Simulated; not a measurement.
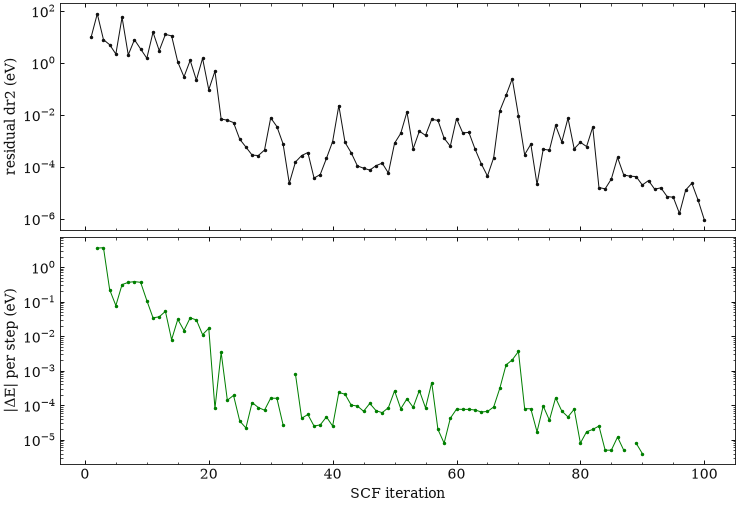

The plot shows the SCF iterations of a calculation: density residual dr2, step-to-step change of the Harris–Foulkes energy. The run starts from the density of an earlier run. Energy differences below 3 × 10⁻⁶ eV aren't drawn. dr2 is the charge part; the magnetisation has a residual of its own.

- system: Yb₈ErIn₁₆Pd₇ (defect cell, 32 atoms in the cell)
- method: DFT PBE, scalar-relativistic, plane waves, PAW; cutoff 420 eV, 3×3×2 k-mesh, Gaussian smearing of 0.05 eV, collinear spins

How did this run end?

The run gave up at step 100 without converging. The residual first shoots up to about 80 at step 2. It is still falling at the last step (down to 9 × 10⁻⁷).

Time and hardware: the PBE relaxation behind this (32 atoms in its input) lasted 21 min of wall time on 8 threads of Arm Neoverse V1, with a peak memory of 9.3 GiB. The host was shared, so the time is rough. The program was a development build.
